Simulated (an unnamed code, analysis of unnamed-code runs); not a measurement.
# A hop of H in Na2WO4 (Fd-3m): barrier against cell size

Aim: the barrier of one jump in Na2WO4 (Fd-3m) (H turning about O, charge +1) in cells of several sizes and samplings, and what each costs. The smallest model is a cell of 56 host atoms with 1 H put in.

Program: the unnamed code. Level of theory: plane-wave PAW DFT, PBEsol; nudged elastic band between two relaxed defect structures at fixed charge in a uniform background. Results are calculated unless marked as measured.

## (1) Set-up

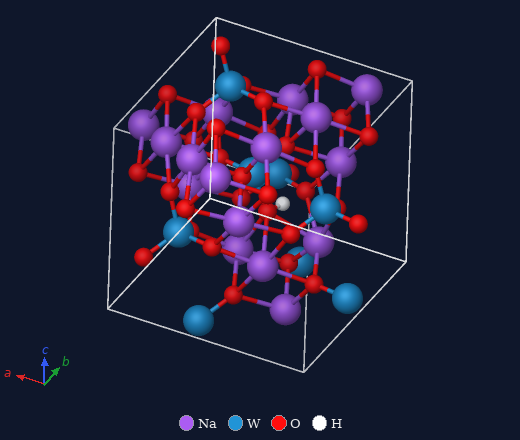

Start, viewed from a free direction; sodium purple, tungsten blue, oxygen red, hydrogen white.

The cell holds 57 atoms: 16 Na, 8 W, 32 O and 1 H. Cell: a = 9.109 Å, b = 9.109 Å, c = 9.109 Å, α = 90.0°, β = 90.0°, γ = 90.0°. It derives from Na2WO4 (space group Fd-3m). Nearest the centre at fractional (0.425, 0.425, 0.464): O53 at 0.78 Å, W24 at 1.13 Å, H57 at 1.40 Å, O47 at 2.28 Å, O42 at 2.32 Å, O52 at 2.51 Å, O29 at 2.78 Å, Na5 at 2.99 Å. The cell carries charge +1.

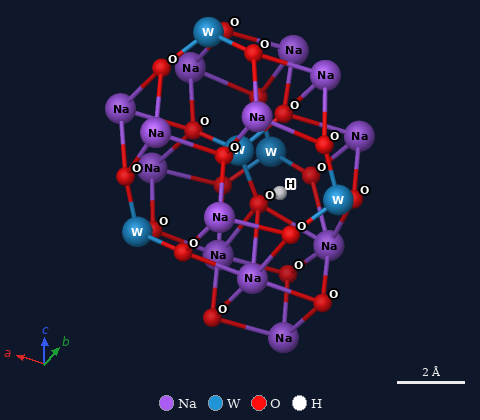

The atoms within 5 Å of the centre.

The cell's shortest repeat is 9.1 Å.

## (2) The band in the smallest cell

In each cell both ends are relaxed first and a climbing-image band joins them. Strain fields of neighbouring copies, and their charges if any, can act otherwise on the top of the path than on its ends, so the barrier may drift with size.

qp1_c56k1.neb/input.yaml

```yaml
crystal:
  lattice:
    - [9.10910604, 0.0, 0.0]
    - [0.0, 9.10910604, 0.0]
    - [0.0, 0.0, 9.10910604]
  atoms:
    - { symbol: Na, position: [0.09624021, 0.37484975, 0.34886444] }
    - { symbol: Na, position: [0.12744824, 0.87567385, 0.87323271] }
    - { symbol: Na, position: [0.63098378, 0.3765948, 0.87999463] }
    - { symbol: Na, position: [0.62766896, 0.8800542, 0.37467036] }
    - { symbol: Na, position: [0.37350495, 0.11373836, 0.37171669] }
    - { symbol: Na, position: [0.37862149, 0.62922325, 0.88303889] }
    - { symbol: Na, position: [0.8757661, 0.12625292, 0.87478955] }
    - { symbol: Na, position: [0.87714017, 0.6321987, 0.37434431] }
    - { symbol: Na, position: [0.37263062, 0.37257117, 0.12015104] }
    - { symbol: Na, position: [0.3808773, 0.87908867, 0.62905416] }
    - { symbol: Na, position: [0.88348449, 0.37821903, 0.62382268] }
    - { symbol: Na, position: [0.87674209, 0.87681643, 0.12362875] }
    - { symbol: Na, position: [0.12614523, 0.12156587, 0.1207401] }
    - { symbol: Na, position: [0.12570265, 0.63313172, 0.62265447] }
    - { symbol: Na, position: [0.63411347, 0.1237091, 0.6269204] }
    - { symbol: Na, position: [0.62840532, 0.62791484, 0.12155564] }
    - { symbol: W, position: [0.2593631, 0.24939863, 0.74714962] }
    - { symbol: W, position: [0.25133775, 0.7465533, 0.25133527] }
    - { symbol: W, position: [0.74374999, 0.25335536, 0.25116545] }
    - { symbol: W, position: [0.7549165, 0.75242196, 0.74996094] }
    - { symbol: W, position: [0.00365611, 0.00446643, 0.4972782] }
    - { symbol: W, position: [0.00288323, 0.5004383, -0.00629398] }
    - { symbol: W, position: [0.50207458, 0.00110153, 0.00134293] }
    - { symbol: W, position: [0.50592088, 0.50673752, 0.50893878] }
    - { symbol: O, position: [0.37565903, 0.13445649, 0.6413516] }
    - { symbol: O, position: [0.36562456, 0.63125894, 0.1410796] }
    - { symbol: O, position: [0.8606854, 0.1427966, 0.13916361] }
    - { symbol: O, position: [0.86690647, 0.63848631, 0.63561938] }
    - { symbol: O, position: [0.16549854, 0.36502649, 0.61300945] }
    - { symbol: O, position: [0.13995419, 0.86050862, 0.13701586] }
    - { symbol: O, position: [0.6286965, 0.36675667, 0.13977885] }
    - { symbol: O, position: [0.6415852, 0.86440816, 0.63553116] }
    - { symbol: O, position: [0.13769824, 0.14254735, 0.85602553] }
    - { symbol: O, position: [0.13800469, 0.6323653, 0.36433324] }
    - { symbol: O, position: [0.63048207, 0.14148426, 0.36591909] }
    - { symbol: O, position: [0.64139605, 0.63934254, 0.86305716] }
    - { symbol: O, position: [0.36949053, 0.36343463, 0.86080289] }
    - { symbol: O, position: [0.36499476, 0.85760231, 0.36623571] }
    - { symbol: O, position: [0.85237072, 0.36979197, 0.36561854] }
    - { symbol: O, position: [0.86825958, 0.86616147, 0.86277282] }
    - { symbol: O, position: [0.38749089, 0.11451701, 0.11362314] }
    - { symbol: O, position: [0.40178002, 0.62166814, 0.62356892] }
    - { symbol: O, position: [0.89229157, 0.11911988, 0.6109923] }
    - { symbol: O, position: [0.89098288, 0.61145046, 0.1104136] }
    - { symbol: O, position: [0.11636782, 0.38415422, 0.1036988] }
    - { symbol: O, position: [0.11822554, 0.89210573, 0.61002592] }
    - { symbol: O, position: [0.62027973, 0.39528133, 0.6180363] }
    - { symbol: O, position: [0.614764, 0.8878315, 0.11529316] }
    - { symbol: O, position: [0.11606485, 0.1182797, 0.38291476] }
    - { symbol: O, position: [0.11734113, 0.61268851, 0.88052537] }
    - { symbol: O, position: [0.61542416, 0.11446783, 0.88836036] }
    - { symbol: O, position: [0.61212056, 0.61194212, 0.38612056] }
    - { symbol: O, position: [0.36553384, 0.3857483, 0.41555284] }
    - { symbol: O, position: [0.38836605, 0.88819287, 0.88827907] }
    - { symbol: O, position: [0.88994978, 0.38757875, 0.87988446] }
    - { symbol: O, position: [0.88908566, 0.89103507, 0.38553125] }
    - { symbol: H, position: [0.28300348, 0.37385499, 0.49645185] }
total_charge: 1
basis:
  ecutwfc: 420
  xc_grid: 2
hamiltonian:
  xc: pbesol
kpoints:
  mp_grid: { grid: [1, 1, 1] }
scf:
  occupations: { method: fixed }
  max_iter: 150
output:
  forces: true
neb:
  images: 3
  f_tol: 0.04
  climbing: true
  initial_path: idpp
  max_iterations: 45
  order_check: false
  final_atoms:
    - { symbol: Na, position: [0.12433409, 0.37167883, 0.36907738] }
    - { symbol: Na, position: [0.12786595, 0.87579165, 0.87326255] }
[... 2 atom lines left out ...]
    - { symbol: Na, position: [0.35303873, 0.09517937, 0.37124177] }
[... 3 atom lines left out ...]
    - { symbol: Na, position: [0.37582562, 0.37253633, 0.11021121] }
[... 14 atom lines left out ...]
    - { symbol: W, position: [0.51313584, 0.50500245, 0.50323582] }
    - { symbol: O, position: [0.36851092, 0.13706691, 0.62881586] }
[... 3 atom lines left out ...]
    - { symbol: O, position: [0.14523216, 0.36468762, 0.62777147] }
[... 5 atom lines left out ...]
    - { symbol: O, position: [0.61710832, 0.1646086, 0.36166465] }
[... 6 atom lines left out ...]
    - { symbol: O, position: [0.3903661, 0.61125271, 0.60847787] }
[... 4 atom lines left out ...]
    - { symbol: O, position: [0.62776102, 0.40082042, 0.61812789] }
[... 4 atom lines left out ...]
    - { symbol: O, position: [0.6222812, 0.61927842, 0.39173944] }
    - { symbol: O, position: [0.41969282, 0.36458257, 0.38234067] }
[... 3 atom lines left out ...]
    - { symbol: H, position: [0.50063671, 0.28194409, 0.37053246] }
```

Launch:

```
> dft run input.yaml --threads 32 --pin off --max-ram 84787MiB --backend cuda --events-out ev --progress --plain --runs-dir out --max-vram 78GiB
```

Numbers of over 12 decimals in the logs are rounded to 6 here.

The program printed:

```text
[... repeated set-up lines and file paths are left out, and long positions are rounded to six places ...]
Warning: neb: disabling space-group detection — the band's intermediate images generally break the endpoint symmetry, so no spatial operation reduces the k-mesh or symmetrises the density, except that a semilocal band can use its path's symmetry ahead of [...]
Engine: dft, aarch64-unknown-linux-gnu
Pseudopotentials: kind: paw
Pseudopotential: Na, paw, valence charge 9, recommended cutoff 420 eV (normal), Na.paw
Pseudopotential: W, paw, valence charge 14, recommended cutoff 420 eV (normal), W.paw
Pseudopotential: O, paw, valence charge 6, recommended cutoff 420 eV (normal), O.paw
Pseudopotential: H, paw, valence charge 1, recommended cutoff 420 eV (normal), H.paw
Functional definition: PBEsol
  exchange = pbesol_x
  correlation = pbesol_c
parallel-image band execution: 3 concurrent image workers
NEB image 0
[...]
Crystal: 57 atoms, lattice volume = 755.835 Å³
Basis set: ecut = 420 eV, 14771 PW (Γ), exchange–correlation on 128×128×128 points (8 copies of the dense FFT grid, shifted against one another)
Bands: 281, of which v1, the nominal top of the filled ones, is band 224 counted from 1 (223 counted from 0)
Symmetry: 1 space group operations
k-points: 1
Non-local potential: Na, projectors of the file, l = 0: 3, l = 1: 2, l = 2: 1
Non-local potential: W, projectors of the file, l = 0: 3, l = 1: 2, l = 2: 2, l = 3: 1
Non-local potential: O, projectors of the file, l = 0: 2, l = 1: 2, l = 2: 1
Non-local potential: H, projectors of the file, l = 0: 2, l = 1: 1
PAW form: soft (Blöchl's): semilocal exchange-correlation on the pseudo side does not see the compensation charge
PAW frozen core: Na, regenerated for the run's functional, and the local potential with it (the file was generated under x = pbe(κ = 0.804, μ = 0.219515), c = pbe(β = 0.066725))
PAW frozen core: W, regenerated for the run's functional, and the local potential with it (the file was generated under x = pbe(κ = 0.804, μ = 0.219515), c = pbe(β = 0.066725))
PAW frozen core: O, regenerated for the run's functional, and the local potential with it (the file was generated under x = pbe(κ = 0.804, μ = 0.219515), c = pbe(β = 0.066725))
PAW one-centre angular grid: Na, 110 points (default); XC on 64 Gauss nodes
PAW one-centre angular grid: W, 590 points (default); XC on 64 Gauss nodes
PAW one-centre angular grid: O, 110 points (default); XC on 64 Gauss nodes
PAW one-centre angular grid: H, 110 points (default); XC on 64 Gauss nodes
Initial density: superposition of atomic densities (neutral atoms scaled as one to the charged cell's electrons: chi_scale 0, normalization atom), corrected by the library's trained network
Initial wavefunctions: pseudopotential atomic-orbital guess
[...]
SCF 1 converged in 10 iterations: F = -123675.304510 eV  dr2 = 7.49e-8
[...]
SCF 2 converged in 10 iterations: F = -123675.304507 eV  dr2 = 7.01e-8
[...]
SCF 4 converged in 11 iterations: F = -123674.412493 eV  dr2 = 5.68e-8
[...]
SCF 6 converged in 10 iterations: F = -123675.124980 eV  dr2 = 2.98e-8
[...]
SCF 8 converged in 11 iterations: F = -123675.059276 eV  dr2 = 8.32e-9
[...]
SCF 10 converged in 10 iterations: F = -123675.164139 eV  dr2 = 9.83e-8
[...]
SCF 12 converged in 8 iterations: F = -123675.183447 eV  dr2 = 9.77e-8
[...]
SCF 14 converged in 9 iterations: F = -123675.064445 eV  dr2 = 8.25e-8
[...]
SCF 22 converged in 8 iterations: F = -123675.277030 eV  dr2 = 8.27e-8
[...]
SCF 24 converged in 8 iterations: F = -123675.190263 eV  dr2 = 7.00e-8
[...]
SCF 26 converged in 8 iterations: F = -123675.054257 eV  dr2 = 5.28e-8
[...]
SCF 28 converged in 8 iterations: F = -123675.287988 eV  dr2 = 3.80e-8
[...]
SCF converged after 8 iterations
[...]
- [0.0, 9.10910604, 0.0]
    - [0.0, 0.0, 9.10910604]
  atoms:
    - { symbol: Na, position: [0.116853, 0.370351, 0.369510] }
    - { symbol: Na, position: [0.129101, 0.874997, 0.872405] }
    - { symbol: Na, position: [0.632371, 0.378762, 0.880119] }
    - { symbol: Na, position: [0.632130, 0.884550, 0.374084] }
    - { symbol: Na, position: [0.359408, 0.085317, 0.352791] }
    - { symbol: Na, position: [0.379265, 0.628375, 0.877368] }
    - { symbol: Na, position: [0.878309, 0.126774, 0.872490] }
    - { symbol: Na, position: [0.883075, 0.628472, 0.373696] }
[...]
- { symbol: Na, position: [0.121308, 0.125687, 0.115840] }
    - { symbol: Na, position: [0.127142, 0.630298, 0.624347] }
    - { symbol: Na, position: [0.632403, 0.123706, 0.626615] }
    - { symbol: Na, position: [0.629976, 0.630304, 0.121441] }
    - { symbol: W, position: [0.257473, 0.253988, 0.737938] }
    - { symbol: W, position: [0.254005, 0.740142, 0.248320] }
    - { symbol: W, position: [0.743008, 0.253999, 0.252161] }
    - { symbol: W, position: [0.756325, 0.754655, 0.750472] }
    - { symbol: W, position: [0.002054, 0.002291, 0.495876] }
    - { symbol: W, position: [0.003788, 0.499570, -0.001408] }
    - { symbol: W, position: [0.501694, 0.002211, -0.003994] }
    - { symbol: W, position: [0.512581, 0.516229, 0.507143] }
    - { symbol: O, position: [0.372474, 0.149578, 0.614905] }
    - { symbol: O, position: [0.368219, 0.626594, 0.136353] }
    - { symbol: O, position: [0.855493, 0.137961, 0.141522] }
    - { symbol: O, position: [0.868483, 0.641079, 0.636486] }
    - { symbol: O, position: [0.143009, 0.369887, 0.629464] }
    - { symbol: O, position: [0.144018, 0.859797, 0.138418] }
    - { symbol: O, position: [0.634635, 0.369914, 0.137607] }
    - { symbol: O, position: [0.641971, 0.865972, 0.636147] }
[...]
- { symbol: O, position: [0.401359, 0.378053, 0.396164] }
    - { symbol: O, position: [0.389995, 0.887942, 0.882514] }
    - { symbol: O, position: [0.890584, 0.386055, 0.885484] }
    - { symbol: O, position: [0.888415, 0.888104, 0.384237] }
    - { symbol: H, position: [0.442329, 0.285170, 0.436630] }
```

Elapsed: 8.8 s, on 1 × NVIDIA GB200 with 32 threads of Arm Neoverse V2, shared host; peak memory 1.4 GiB; 37 s of CPU time.

In the SCF lines HF is the Harris–Foulkes energy and dr2 the Hartree energy of the density residual, in eV; the loop may stop once dr2 is under the threshold and the program's other checks hold. Hψ counts applications of the Hamiltonian.

Images along the path:

```csv
image,path (Å),energy (eV),"H57: x, y, z (Å)"
0,0.000,0.0000,"2.578, 3.405, 4.522"
1,0.786,0.1140,"2.973, 2.906, 4.405"
2,1.573,0.0165,"3.531, 2.580, 4.449"
3,2.360,0.2499,"4.029, 2.598, 3.977"
4,3.325,0.0000,"4.560, 2.568, 3.375"
```

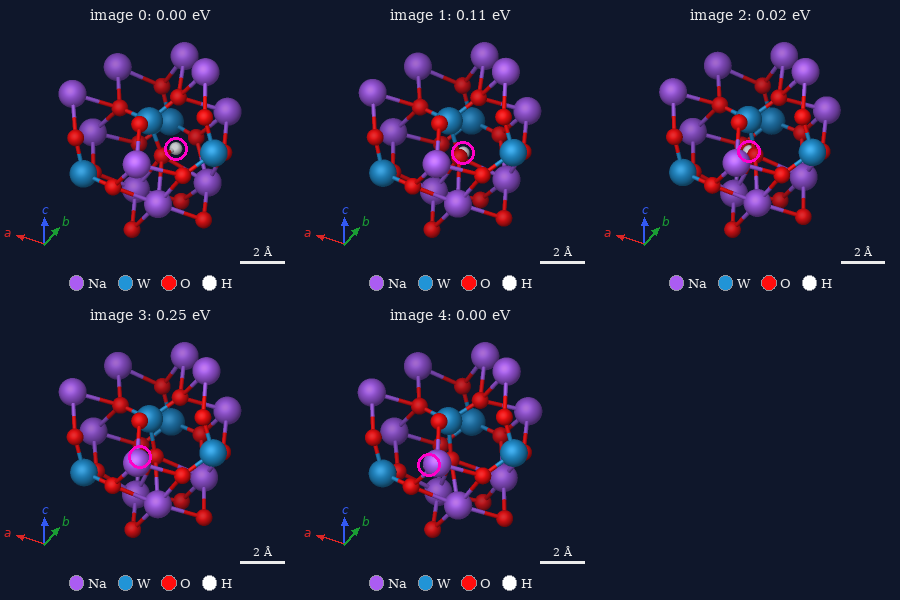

Images along the path; H57 is ringed. H lies hidden behind other atoms in this view.

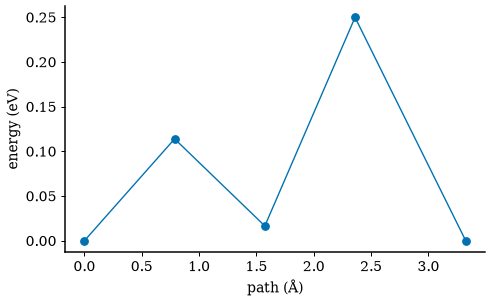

Energy along the path.

## (3) The series

The other cells are run alike, on 1 × NVIDIA GB200 with 32 threads of Arm Neoverse V2, shared host.

```csv
host atoms,shortest repeat (Å),k-points,forward (eV),backward (eV),hop length (Å),iterations,time of the band,peak memory (GiB)
56,9.1,the zone centre alone,0.250,0.250,2.44,9,9 s,1.4
56,9.1,"one point at (¼, ¼, ¼)",0.249,0.249,2.43,9,8 s,1.7
112,12.9,"one point at (¼, ¼, ¼)",0.263,0.263,2.45,9,19 s,3.0
```

Energies along each band (eV from the start):

```csv
host atoms,k-points,energies
56,the zone centre alone,"0.000, 0.114, 0.017, 0.250, 0.000"
56,"one point at (¼, ¼, ¼)","0.000, 0.111, 0.017, 0.249, 0.000"
112,"one point at (¼, ¼, ¼)","0.000, 0.122, 0.016, 0.263, -0.001"
```

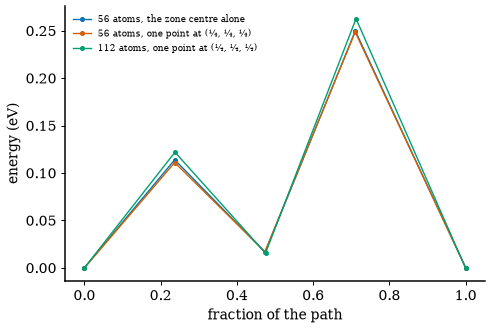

The bands, by cell.

## (4) Results

| Item | Value |
| --- | --- |
| barrier, 56 atoms, the zone centre alone | 0.250 eV |
| barrier, 56 atoms, one point at (¼, ¼, ¼) | 0.249 eV |
| barrier, 112 atoms, one point at (¼, ¼, ¼) | 0.263 eV |

In words: The largest cell gives a barrier of 0.26 eV and the first set-up 0.25 eV; over the series the values spread by 0.01 eV. The last two differ by 0.014 eV, but the values don't run one way, so that doesn't show that the series has settled. From 56 atoms on it stays within 0.05 eV of the last value, at 47 % of the last band's time. One k-point samples cells of unlike shape differently, so the spread mixes size with sampling. No image-charge correction is applied. The order of the top as a saddle was not checked for all atoms, so a bent path could be lower. What this leaves open: one k-point off the zone centre stands for the whole zone; spin–orbit coupling, which can matter with heavy atoms, is left out.

[Logs are printed without paths, hosts, clocks, repeated set-up lines and the standing remarks that a program may print on its own settings, such as how far it seeks lower states.]

[Hosts, paths, dates, database ids (printed as entryN), source tags and the programs' standing remarks are cut or masked in the printed files.]
